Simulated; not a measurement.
# Sb on the Ca site in CaF₂: how the atoms around it move

Sb on the Ca site in CaF₂, a crystal with space group Fm3̄m: neutral, in a supercell of 81 atoms whose total spin moment was set to 1 μB. The atoms were relaxed with PBEsol.

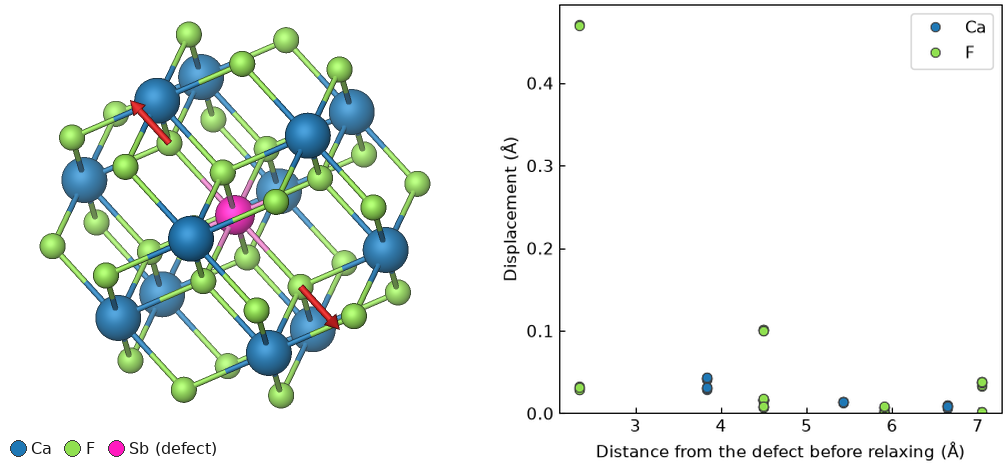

Left: the surroundings of the defect before relaxing, with arrows 3 times as long as the displacements. Right: how far each other atom moves.

The nearest neighbours of the Sb atom are eight F. Their distance from it grows from 2.35 to 2.48 Å on average. They don't all do so alike: afterwards they lie between 2.36 and 2.82 Å away. The largest displacement of another atom is 0.47 Å; beyond 5.7 Å, half the shortest distance between a defect and its periodic image, no atom moves by more than 0.04 Å.

Run time: 5 min on 4 threads of Arm Neoverse V2, shared host (relaxation of atoms, PBEsol, spin-polarised, Ca26SbF54, 81 atoms, k-mesh 1×1×1, cutoff 420 eV).
